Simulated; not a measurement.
# Quasi-harmonic free energies of AgBr

AgBr in the cubic space group Fm3̄m. Phonons at six volumes (LDA) give the vibrational free energy that is added to the static energy. Triangles mark the minima; the curves are shifted so that they don't overlap.

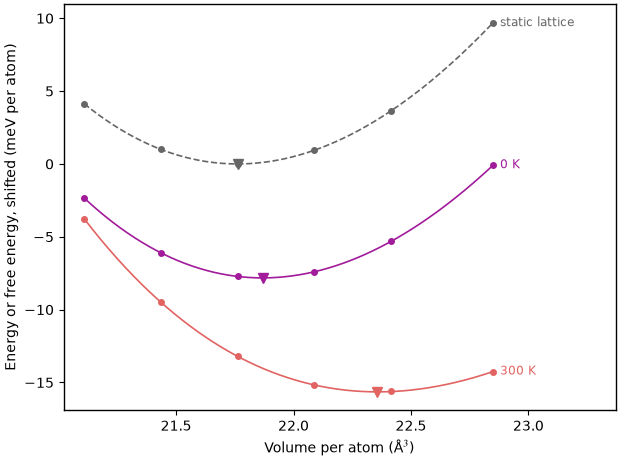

Zero-point vibrations alone move the best volume from 21.76 to 21.87 Å³ per atom, by 0.48 %. At 300 K the minimum lies at 22.36 Å³, 2.2 % above that at 0 K. Where phonons soften on expansion, a larger volume gains entropy, and with temperature that outweighs the elastic cost.

Values given without a source come from calculations.

The run (DFPT phonons, LDA, AgBr, 2 atoms, k-mesh 12×12×12, cutoff 420 eV, q-mesh 4×4×4) took 5.2 min on 4 threads of Arm Neoverse V1, shared host.
